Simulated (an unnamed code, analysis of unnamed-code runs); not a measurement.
## N_O (−1) in a 72-atom cell of SiO2 (P3_121)

Wanted: the geometry of N_O at charge −1 in SiO2 (P3_121), and the states that it brings. We take a cell of 72 host atoms with 1 O taken out and 1 N put in.

Program: the unnamed code. Level of theory: plane-wave PAW DFT, PBE; relaxation and single points of a defect supercell at fixed charge in a uniform background. Results are calculated unless marked as measured.

## 1. The structure

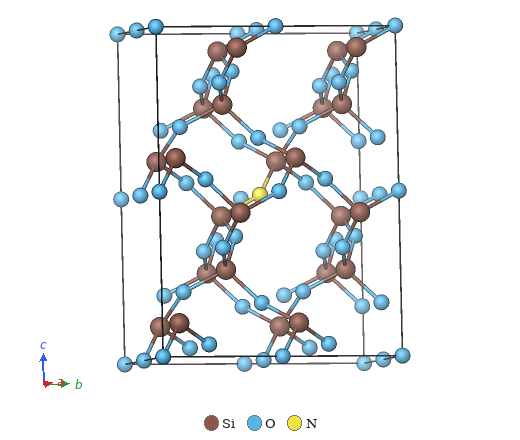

The starting structure, seen slightly off an axis (silicon brown, oxygen blue, nitrogen yellow). Bonds to atoms that aren't drawn are left out. Some periodic images of atoms are drawn too.

The cell holds 72 atoms: 24 Si, 47 O and 1 N. Its edges and angles: a = 10.042 Å, b = 10.042 Å, c = 11.019 Å, α = 90.0°, β = 90.0°, γ = 120.0°. It derives from SiO2 (space group P3_121). Nearest the centre at fractional (0.293, 0.421, 0.564): N14 at 0.00 Å, Si10 at 1.63 Å, Si30 at 1.63 Å, O9 at 2.63 Å, O35 at 2.65 Å, O34 at 2.65 Å, O16 at 2.65 Å, O4 at 2.68 Å. The cell carries charge −1.

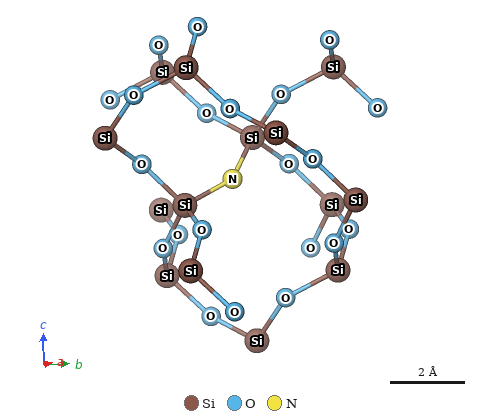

The atoms within 5 Å of the centre.

Known beforehand: the electronic dielectric constant, (2.49, 2.49, 2.52), and the static one, (4.64, 4.64, 4.86), computed on the host (DFPT, PBEsol, on the r2SCAN cell), and a cell off the functional's own equilibrium shifts the ionic part.

The cell's shortest repeat is 10.0 Å.

## 2. Relaxing the atoms, PBE

Each atom starts 0.05 Å or so off its site in a random direction. Forces are taken at the zone centre alone. The cell holds 1 electron more than the neutral one, with a uniform background that keeps it neutral on the whole.

qm1.relax_smeared/input.yaml

```yaml
crystal:
  lattice:
    - [10.04161212, 0.0, 0.0]
    - [-5.02080606, 8.69629119, 0.0]
    - [0.0, 0.0, 11.01850023]
  atoms:
    - { symbol: Si, position: [0.26176461, 0.26176461, 0.0] }
    - { symbol: Si, position: [0.0, 0.23823539, 0.33333333] }
    - { symbol: Si, position: [0.23823539, 0.0, 0.16666667] }
    - { symbol: O, position: [0.1279374, 0.20722399, 0.39723509] }
    - { symbol: O, position: [0.29277601, 0.42071341, 0.06390176] }
    - { symbol: O, position: [0.07928659, 0.3720626, 0.23056842] }
    - { symbol: O, position: [0.20722399, 0.1279374, 0.10276491] }
    - { symbol: O, position: [0.3720626, 0.07928659, 0.26943158] }
    - { symbol: O, position: [0.42071341, 0.29277601, 0.43609824] }
    - { symbol: Si, position: [0.26176461, 0.26176461, 0.5] }
    - { symbol: Si, position: [0.0, 0.23823539, 0.83333333] }
    - { symbol: Si, position: [0.23823539, 0.0, 0.66666667] }
    - { symbol: O, position: [0.1279374, 0.20722399, 0.89723509] }
    - { symbol: "N", position: [0.29277601, 0.42071341, 0.56390176] }
    - { symbol: O, position: [0.07928659, 0.3720626, 0.73056842] }
    - { symbol: O, position: [0.20722399, 0.1279374, 0.60276491] }
    - { symbol: O, position: [0.3720626, 0.07928659, 0.76943158] }
    - { symbol: O, position: [0.42071341, 0.29277601, 0.93609824] }
    - { symbol: Si, position: [0.26176461, 0.76176461, 0.0] }
    - { symbol: Si, position: [0.0, 0.73823539, 0.33333333] }
    - { symbol: Si, position: [0.23823539, 0.5, 0.16666667] }
    - { symbol: O, position: [0.1279374, 0.70722399, 0.39723509] }
    - { symbol: O, position: [0.29277601, 0.92071341, 0.06390176] }
    - { symbol: O, position: [0.07928659, 0.8720626, 0.23056842] }
    - { symbol: O, position: [0.20722399, 0.6279374, 0.10276491] }
    - { symbol: O, position: [0.3720626, 0.57928659, 0.26943158] }
    - { symbol: O, position: [0.42071341, 0.79277601, 0.43609824] }
    - { symbol: Si, position: [0.26176461, 0.76176461, 0.5] }
    - { symbol: Si, position: [0.0, 0.73823539, 0.83333333] }
    - { symbol: Si, position: [0.23823539, 0.5, 0.66666667] }
    - { symbol: O, position: [0.1279374, 0.70722399, 0.89723509] }
    - { symbol: O, position: [0.29277601, 0.92071341, 0.56390176] }
    - { symbol: O, position: [0.07928659, 0.8720626, 0.73056842] }
    - { symbol: O, position: [0.20722399, 0.6279374, 0.60276491] }
    - { symbol: O, position: [0.3720626, 0.57928659, 0.76943158] }
    - { symbol: O, position: [0.42071341, 0.79277601, 0.93609824] }
    - { symbol: Si, position: [0.76176461, 0.26176461, 0.0] }
    - { symbol: Si, position: [0.5, 0.23823539, 0.33333333] }
    - { symbol: Si, position: [0.73823539, 0.0, 0.16666667] }
    - { symbol: O, position: [0.6279374, 0.20722399, 0.39723509] }
    - { symbol: O, position: [0.79277601, 0.42071341, 0.06390176] }
    - { symbol: O, position: [0.57928659, 0.3720626, 0.23056842] }
    - { symbol: O, position: [0.70722399, 0.1279374, 0.10276491] }
    - { symbol: O, position: [0.8720626, 0.07928659, 0.26943158] }
    - { symbol: O, position: [0.92071341, 0.29277601, 0.43609824] }
    - { symbol: Si, position: [0.76176461, 0.26176461, 0.5] }
    - { symbol: Si, position: [0.5, 0.23823539, 0.83333333] }
    - { symbol: Si, position: [0.73823539, 0.0, 0.66666667] }
    - { symbol: O, position: [0.6279374, 0.20722399, 0.89723509] }
    - { symbol: O, position: [0.79277601, 0.42071341, 0.56390176] }
    - { symbol: O, position: [0.57928659, 0.3720626, 0.73056842] }
    - { symbol: O, position: [0.70722399, 0.1279374, 0.60276491] }
    - { symbol: O, position: [0.8720626, 0.07928659, 0.76943158] }
    - { symbol: O, position: [0.92071341, 0.29277601, 0.93609824] }
    - { symbol: Si, position: [0.76176461, 0.76176461, 0.0] }
    - { symbol: Si, position: [0.5, 0.73823539, 0.33333333] }
    - { symbol: Si, position: [0.73823539, 0.5, 0.16666667] }
    - { symbol: O, position: [0.6279374, 0.70722399, 0.39723509] }
    - { symbol: O, position: [0.79277601, 0.92071341, 0.06390176] }
    - { symbol: O, position: [0.57928659, 0.8720626, 0.23056842] }
    - { symbol: O, position: [0.70722399, 0.6279374, 0.10276491] }
    - { symbol: O, position: [0.8720626, 0.57928659, 0.26943158] }
    - { symbol: O, position: [0.92071341, 0.79277601, 0.43609824] }
    - { symbol: Si, position: [0.76176461, 0.76176461, 0.5] }
    - { symbol: Si, position: [0.5, 0.73823539, 0.83333333] }
    - { symbol: Si, position: [0.73823539, 0.5, 0.66666667] }
    - { symbol: O, position: [0.6279374, 0.70722399, 0.89723509] }
    - { symbol: O, position: [0.79277601, 0.92071341, 0.56390176] }
    - { symbol: O, position: [0.57928659, 0.8720626, 0.73056842] }
    - { symbol: O, position: [0.70722399, 0.6279374, 0.60276491] }
    - { symbol: O, position: [0.8720626, 0.57928659, 0.76943158] }
    - { symbol: O, position: [0.92071341, 0.79277601, 0.93609824] }
  host:
    repeats: [2, 2, 2]
    atoms:
      - { symbol: Si, position: [0.52352922, 0.52352922, 0.0] }
      - { symbol: Si, position: [0.0, 0.47647078, 0.66666667] }
      # ... 7 more atoms of the perfect host
total_charge: -1
basis:
  ecutwfc: 420
  xc_grid: 2
hamiltonian:
  xc: pbe
  pseudopotentials: { kind: paw, paw: { folder: soft_1 } }
kpoints:
  mp_grid: { grid: [1, 1, 1] }
scf:
  occupations: { method: fermi_dirac, width: 0.01 }
  max_iter: 80
output:
  forces: true
  charged_corrections:
    epsilon: [2.49, 2.49, 2.52]
    static_epsilon: [4.64, 4.64, 4.86]
    defect_position: [0.292776, 0.420713, 0.563902]
relax:
  f_tol: 0.01
  max_steps: 80
  random_displacement: { amplitude: 0.05, seed: 1944 }
checkpoint:
  write: "../qm1.relax_smeared.run"
  compress: false
  write_wavefunctions: true
  write_every: 100000
```

Run with:

```
$ dft run input.yaml --threads 4 --pin off --max-ram 7536MiB --backend cpu --events-out ev --progress --plain --runs-dir out
```

Numbers of over 12 decimals in the logs are rounded to 6 here.

What it wrote:

```text
[... repeated set-up lines and file paths are left out, and long positions are rounded to six places ...]
Engine: dft, aarch64-unknown-linux-gnu
Pseudopotentials: kind: paw
Pseudopotential: Si, paw, valence charge 4, recommended cutoff 420 eV (normal), soft_1/Si.paw
Pseudopotential: O, paw, valence charge 6, recommended cutoff 420 eV (normal), soft_1/O.paw
Pseudopotential: N, paw, valence charge 5, recommended cutoff 420 eV (normal), soft_1/N.paw
Functional definition: PBE
  parameter kappa = 0.804
  parameter beta = 0.066725
  exchange = pbe_x(kappa = kappa, mu = beta*pi^2/3)
  correlation = pbe_c(beta = beta)
Crystal: 72 atoms, lattice volume = 962.188 Å³
Basis set: ecut = 420 eV, 18793 PW (Γ), exchange–correlation on 144×144×150 points (8 copies of the dense FFT grid, shifted against one another)
Bands: 264, of which v1, the nominal top of the filled ones, is band 192 counted from 1 (191 counted from 0)
Symmetry: 1 space group operations
k-points: 1
Non-local potential: Si, projectors of the file, l = 0: 2, l = 1: 2, l = 2: 1
Non-local potential: O, projectors of the file, l = 0: 2, l = 1: 2, l = 2: 1
Non-local potential: N, projectors of the file, l = 0: 2, l = 1: 2, l = 2: 1
PAW form: soft (Blöchl's): semilocal exchange-correlation on the pseudo side does not see the compensation charge
PAW one-centre angular grid: Si, 110 points (default); XC on 64 Gauss nodes
PAW one-centre angular grid: O, 110 points (default); XC on 64 Gauss nodes
PAW one-centre angular grid: N, 110 points (default); XC on 64 Gauss nodes
Initial density: superposition of atomic densities (chi_scale 0.1, normalization cell, long waves kept (reshape's long-wave potential 0.18 eV rms))
Initial wavefunctions: pseudopotential atomic-orbital guess
Functional: x = pbe(κ = 0.804, μ = 0.219515), c = pbe(β = 0.066725)
SCF iter   1: F=—  HF=-42425.949819 eV  |F-HF|=—  |Δ(HF+E_count)|=         —  Δρ=1.26e-1  dr2=1.46e2  ethr=3.10e-3  ⟨swp⟩=6.0  Hψ=1176  notcnv=0  defer=36
preconditioner: auto → Resta (q_TF=auto, 2.341 Å⁻¹)  ε∞=2.8  [insulator: Δε(μ)=6.802 eV  Ē_g=17.719 eV  σ=0.010 eV  W_gap=1.00  n_scr=212 (ndim 8)  ℏωp=23.5 eV  f_vac=0.012  D(μ)=0.00/eV (n_scr^D=0)  ε∞_Penn≈2.8]
SCF iter   2: F=—  HF=-42385.660317 eV  |F-HF|=—  |Δ(HF+E_count)|=    4.03e1  Δρ=4.30e-2  dr2=8.65e0  ethr=3.10e-3  ⟨swp⟩=3.0  Hψ=637  notcnv=0  defer=66
SCF iter   3: F=—  HF=-42384.819865 eV  |F-HF|=—  |Δ(HF+E_count)|=   8.40e-1  Δρ=2.09e-2  dr2=2.67e0  ethr=2.25e-3  ⟨swp⟩=2.0  Hψ=310  notcnv=0  defer=66
SCF iter   4: F=—  HF=-42384.799467 eV  |F-HF|=—  |Δ(HF+E_count)|=   2.04e-2  Δρ=3.11e-3  dr2=7.71e-2  ethr=6.94e-4  ⟨swp⟩=2.0  Hψ=455  notcnv=0  defer=66
SCF iter   5: F=—  HF=-42384.820992 eV  |F-HF|=—  |Δ(HF+E_count)|=   2.15e-2  Δρ=1.87e-3  dr2=2.56e-2  ethr=2.01e-5  ⟨swp⟩=3.0  Hψ=476  notcnv=0  defer=66
SCF iter   6: F=—  HF=-42384.825283 eV  |F-HF|=—  |Δ(HF+E_count)|=   4.29e-3  Δρ=7.55e-4  dr2=4.55e-3  ethr=6.65e-6  ⟨swp⟩=3.0  Hψ=353  notcnv=0  defer=66
SCF iter   7: F=—  HF=-42384.826994 eV  |F-HF|=—  |Δ(HF+E_count)|=   1.71e-3  Δρ=2.59e-4  dr2=6.64e-4  ethr=1.19e-6  ⟨swp⟩=2.0  Hψ=364  notcnv=0  defer=66
SCF iter   8: F=—  HF=-42384.826356 eV  |F-HF|=—  |Δ(HF+E_count)|=   6.38e-4  Δρ=6.36e-5  dr2=4.15e-5  ethr=1.73e-7  ⟨swp⟩=2.0  Hψ=346  notcnv=0  defer=66
SCF iter   9: F=—  HF=-42384.826390 eV  |F-HF|=—  |Δ(HF+E_count)|=   3.38e-5  Δρ=2.26e-5  dr2=3.87e-6  ethr=1.08e-8  ⟨swp⟩=2.0  Hψ=390  notcnv=0  defer=66
SCF iter  10: F=-42384.826390 eV  HF=-42384.826390 eV  |F-HF|=1.84e-7  |Δ(HF+E_count)|=   5.76e-8  Δρ=1.04e-5  dr2=7.55e-7  ethr=6.51e-10  ⟨swp⟩=5.0  Hψ=892  notcnv=0
SCF 1 converged in 10 iterations: F = -42384.826390 eV  dr2 = 7.55e-7
  greatest PAW one-centre occupation: 0.864 electrons in one spin orbital (limit 2), on the O atom at site 34 (counted from 0), in its partial waves of l = 0
relax step   1: F+E_penalty+E_count = -42384.82638977 eV  Δ(F+E_penalty+E_count) = +0.000e0 eV  max|allowed force component| = 4.200e0 eV/Å  Δτ_max = 0.0000 Å  (10 SCF iters, dr2 threshold 2.50e-6 eV, accepted)
[... the SCF cycles and remarks between the steps are left out from here to the last step ...]
relax step   2: F+E_penalty+E_count = -42386.53219788 eV  Δ(F+E_penalty+E_count) = -1.706e0 eV  max|allowed force component| = 2.650e0 eV/Å  Δτ_max = 0.0416 Å  (5 SCF iters, dr2 threshold 1.00e-4 eV, accepted)
relax step   3: F+E_penalty+E_count = -42387.91177811 eV  Δ(F+E_penalty+E_count) = -1.380e0 eV  max|allowed force component| = 6.581e-1 eV/Å  Δτ_max = 0.2000 Å  (6 SCF iters, dr2 threshold 1.00e-4 eV, accepted)
relax step   4: F+E_penalty+E_count = -42387.94319618 eV  Δ(F+E_penalty+E_count) = -3.142e-2 eV  max|allowed force component| = 1.979e-1 eV/Å  Δτ_max = 0.1115 Å  (6 SCF iters, dr2 threshold 2.71e-5 eV, accepted)
relax step   5: F+E_penalty+E_count = -42387.94477238 eV  Δ(F+E_penalty+E_count) = -1.576e-3 eV  max|allowed force component| = 1.298e-1 eV/Å  Δτ_max = 0.0364 Å  (6 SCF iters, dr2 threshold 2.45e-6 eV, accepted)
relax step   6: F+E_penalty+E_count = -42387.94826447 eV  Δ(F+E_penalty+E_count) = -3.492e-3 eV  max|allowed force component| = 4.217e-2 eV/Å  Δτ_max = 0.0217 Å  (6 SCF iters, dr2 threshold 1.52e-6 eV, accepted)
relax step   7: F+E_penalty+E_count = -42387.94843653 eV  Δ(F+E_penalty+E_count) = -1.721e-4 eV  max|allowed force component| = 1.546e-2 eV/Å  Δτ_max = 0.0151 Å  (6 SCF iters, dr2 threshold 1.88e-7 eV, accepted)
SCF iter   1: F=—  HF=-42387.949252 eV  |F-HF|=—  |Δ(HF+E_count)|=         —  Δρ=2.46e-4  dr2=4.90e-4  ethr=1.67e-6  ⟨swp⟩=5.0  Hψ=624  notcnv=0  defer=66
SCF iter   2: F=—  HF=-42387.949116 eV  |F-HF|=—  |Δ(HF+E_count)|=   1.36e-4  Δρ=1.30e-4  dr2=1.34e-4  ethr=1.28e-7  ⟨swp⟩=2.0  Hψ=449  notcnv=0  defer=66
SCF iter   3: F=—  HF=-42387.949090 eV  |F-HF|=—  |Δ(HF+E_count)|=   2.59e-5  Δρ=4.04e-5  dr2=1.14e-5  ethr=3.49e-8  ⟨swp⟩=2.0  Hψ=351  notcnv=0  defer=66
SCF iter   4: F=—  HF=-42387.948519 eV  |F-HF|=—  |Δ(HF+E_count)|=   5.71e-4  Δρ=1.20e-5  dr2=7.54e-7  ethr=2.96e-9  ⟨swp⟩=2.0  Hψ=372  notcnv=0  defer=66
SCF iter   5: F=-42387.948520 eV  HF=-42387.948520 eV  |F-HF|=9.05e-9  |Δ(HF+E_count)|=   2.65e-7  Δρ=3.07e-6  dr2=8.70e-8  ethr=2.60e-11  ⟨swp⟩=5.0  Hψ=969  notcnv=0
SCF 8 converged in 5 iterations: F = -42387.948520 eV  dr2 = 8.70e-8
relax step   8: F+E_penalty+E_count = -42387.94851971 eV  Δ(F+E_penalty+E_count) = -8.318e-5 eV  max|allowed force component| = 2.154e-3 eV/Å  Δτ_max = 0.0048 Å  (5 SCF iters, accepted)
NSCF: frozen V_eff on 1 k-points
the band table was solved once a step of the walk had ended and its energy, with any forces and stress, was formed, with the checks that follow a solve (1322 applications of the Hamiltonian). They found nothing against the state; [...]
SCF converged after 5 iterations
Free energy (F): -42387.948520 eV
Harris-Foulkes:  -42387.948520 eV  (|F-HF|=9.05e-9)
Internal energy: -42387.948520 eV  (E = F + TS)
E sigma→0 (E₀):  -42387.948520 eV
Fermi energy:    5.937094 eV
--- Per-component energies (eV) ---
  E_band       = -1809.707597
  E_kinetic    = 9277.937815
  E_local      = -24058.536755  (includes V_loc(G=0)·N_el)
  E_nonlocal   = 3018.088155
  E_hartree    = 8838.597755
  E_xc         = -4812.296953
  E_vxc        = -5559.463032  (∫ρ·V_xc dr)
  E_paw        = -20108.682957  (= ΣΔE_a)
  E_vpaw       = -2164.976593  (= ΣTr[D̂ρ^β])
  E_aug_tail   = 0.040230  (compensation charges beyond the density's cutoff)
  E_ewald      = -14543.095812
  E_smearing   = -0.000000  (= −TS)
  E_closure    = -0.000000  (closes the sum)
  E_deformation_potential = -11.204171  (in the stress; not in F)
  Σ components = -42387.948520   (vs F -42387.948520, Δ=0.00e0)
--- Forces (eV/Å), atoms counted from 1 ---
  atom   1  Si    -0.00094192     0.00039146     0.00026025
  atom   2  Si    -0.00004414    -0.00012025     0.00014181
  [... 1 atom left out ...]
  atom   4  O     -0.00018822    -0.00089192    -0.00019053
  [... 4 atoms left out ...]
  atom   9  O      0.00092346     0.00019227    -0.00029015
  atom  10  Si    -0.00215451     0.00012197    -0.00069453
  [... 3 atoms left out ...]
  atom  14  N      0.00142288     0.00010949    -0.00078372
  atom  15  O     -0.00050706    -0.00014986     0.00111778
  atom  16  O      0.00048481    -0.00096047     0.00030263
  [... 9 atoms left out ...]
  atom  26  O     -0.00029697     0.00011098     0.00083020
  [... 3 atoms left out ...]
  atom  30  Si    -0.00047019    -0.00041792     0.00086964
  [... 3 atoms left out ...]
  atom  34  O      0.00004472     0.00008828    -0.00004396
  atom  35  O      0.00029646     0.00010723     0.00050574
  [... 37 atoms left out ...]
  max |Σ_I F_I| component: 1.25e-4 eV/Å
--- Charged-cell corrections in eV (Makov–Payne, q = -1.000 e, ε = [4.640, 4.640, 4.860]) ---
  F (periodic)     = -42387.948520  (uncorrected; the corrections below are reported, never added to it)
  E_corr1          = +0.439665  (monopole, q²α_M/2ε̄L, of the cell on which ε is isotropic)
  F Makov-Payne    = -42387.508854  (F + E_corr1; no measured alignment; for a localised charge, not one spread in a band: unchecked)
  no potential alignment in this run, which stands beside a crystal: run the host's input off dft write-host-input, and read the two finished runs by dft place-levels (neither reads a slab, a wire or a sheet, whose cell leaves a vacuum)
--- Band table (eV) ---
  k-point 0: bands = ["-17.3188", "-16.9386", "-16.9187", "-16.9048", [... 256 left out ...] "13.5317", "13.5514", "13.5740", "13.6456"]
--- Relaxed structure (8 steps of the walk, 8 accepted, 0 SCFs on fresh bases) ---
  F+E_penalty+E_count = -42387.94851971 eV   max|allowed force component| = 2.154e-3 eV/Å
  atoms:
    - { symbol: Si, position: [0.260364, 0.260828, -0.001393] }
    - { symbol: Si, position: [0.005157, 0.235018, 0.334328] }
    [... 1 atom left out ...]
    - { symbol: O, position: [0.130976, 0.197339, 0.390750] }
    [... 4 atoms left out ...]
    - { symbol: O, position: [0.420302, 0.282561, 0.438786] }
    - { symbol: Si, position: [0.264485, 0.272446, 0.500344] }
    [... 3 atoms left out ...]
    - { symbol: N, position: [0.296175, 0.437871, 0.550242] }
    - { symbol: O, position: [0.078020, 0.380823, 0.734039] }
    - { symbol: O, position: [0.204169, 0.131583, 0.602885] }
    [... 9 atoms left out ...]
    - { symbol: O, position: [0.373561, 0.581142, 0.266264] }
    [... 3 atoms left out ...]
    - { symbol: Si, position: [0.239453, 0.503288, 0.661563] }
    [... 3 atoms left out ...]
    - { symbol: O, position: [0.207209, 0.643408, 0.616449] }
    - { symbol: O, position: [0.366093, 0.580273, 0.774800] }
    [... 37 atoms left out ...]
```

Wall time 42 s (4 threads of Arm Neoverse V1, shared host); peak memory 1.1 GiB.

The steps of the relaxation:

| step | energy less that of the first step (eV) | largest force component (eV/Å) |
| --- | --- | --- |
| 1 | 0.0000 | 4.2000 |
| 2 | -1.7058 | 2.6499 |
| 3 | -3.0854 | 0.6581 |
| 4 | -3.1168 | 0.1979 |
| 5 | -3.1184 | 0.1298 |
| 6 | -3.1219 | 0.0422 |
| 7 | -3.1220 | 0.0155 |
| 8 | -3.1221 | 0.0022 |

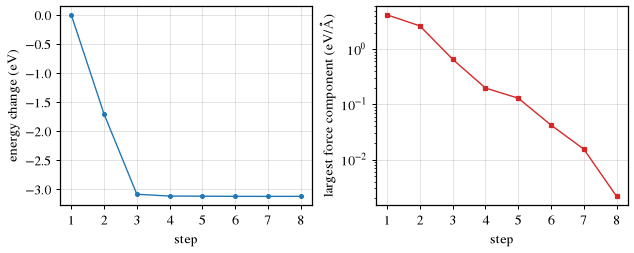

Energy and largest force along the relaxation.

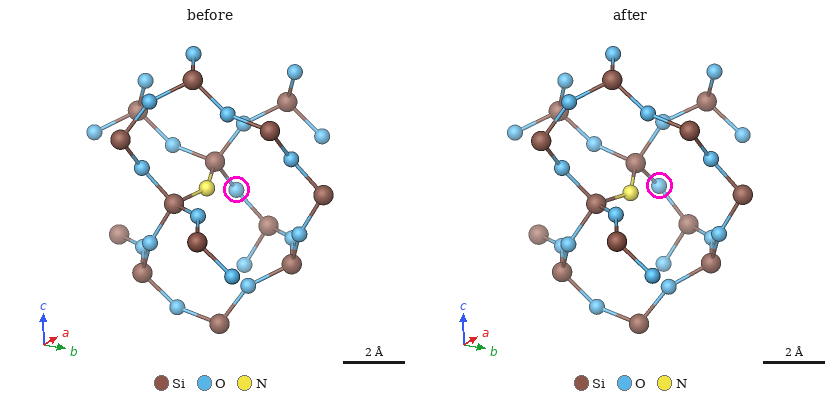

Before and after: the atoms that start within 5 Å of the centre. O34, which moves most, is ringed if it is among them.

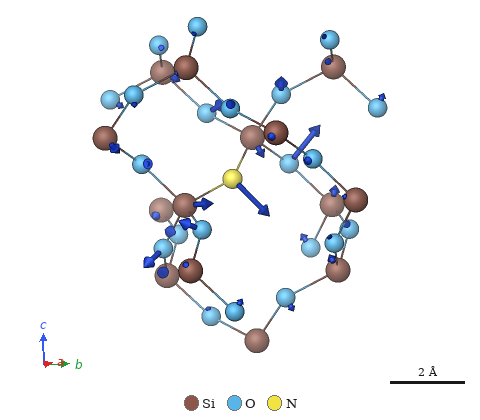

Displacements in the relaxation from the typed sites near the centre, exaggerated, the mean shift taken out; the longest in the cell stands for 0.22 Å.

The atoms that moved most (Å, from the sites as typed, ahead of the random displacement, the mean shift of all atoms taken out):

| atom | dx | dy | dz | length |
| --- | --- | --- | --- | --- |
| O34 | -0.079 | 0.136 | 0.152 | 0.219 |
| N14 | -0.053 | 0.151 | -0.149 | 0.219 |
| O4 | 0.079 | -0.084 | -0.070 | 0.135 |
| O15 | -0.057 | 0.078 | 0.040 | 0.105 |
| O9 | 0.046 | -0.087 | 0.031 | 0.103 |
| O32 | -0.039 | 0.068 | -0.064 | 0.101 |
| Si10 | -0.027 | 0.095 | 0.005 | 0.099 |
| O35 | -0.066 | 0.010 | 0.061 | 0.090 |

The largest force component ends at 0.0022 eV/Å, within the tolerance of 0.01 eV/Å. The energy fell by 3.12 eV, counted from the randomly displaced start.

Neighbours of N14 at the end:

| atom | distance (Å) |
| --- | --- |
| Si10 | 1.623 |
| Si30 | 1.623 |
| O34 | 2.727 |
| O9 | 2.727 |
| O35 | 2.767 |
| O4 | 2.769 |
| O16 | 2.794 |
| O15 | 2.824 |

(Continued in part 2 of 2.)

[Logs are printed without paths, hosts, clocks, repeated set-up lines and the standing remarks that a program may print on its own settings, such as how far it seeks lower states.]

[Hosts, paths, dates, database ids (printed as entryN), source tags and the programs' standing remarks are cut or masked in the printed files.]

[A defect's name tells the site on which it was built; relaxed atoms can leave that site.]

[For some hosts the program warned that the k-mesh of the response run may be too coarse for force constants and the static dielectric constant; such warnings are not shown here.]
